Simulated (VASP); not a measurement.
# How the atoms sit in Rh

Rhodium (Rh), cubic, space group Fm3̄m (No. 225), with a = 3.786 Å. This is the relaxed structure, by vdW-DF in VASP.

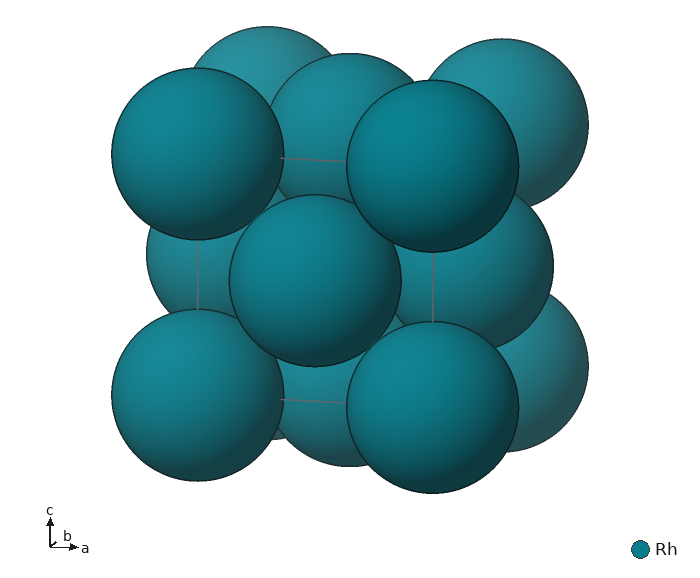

Balls are drawn so that nearest neighbours touch.

Each Rh has twelve Rh neighbours, 2.68 Å away, at the corners of a regular cuboctahedron.

The conventional cell holds 4 formula units in 54.3 Å³, which makes a density of 12.60 g/cm³.

The run (VASP, cell relaxation, vdW-DF-cx, Rh, 1 atom, k-mesh 20×20×20, cutoff 450 eV) took 30 s on 8 MPI ranks of Intel Xeon 6975P-C (Granite Rapids), shared host.
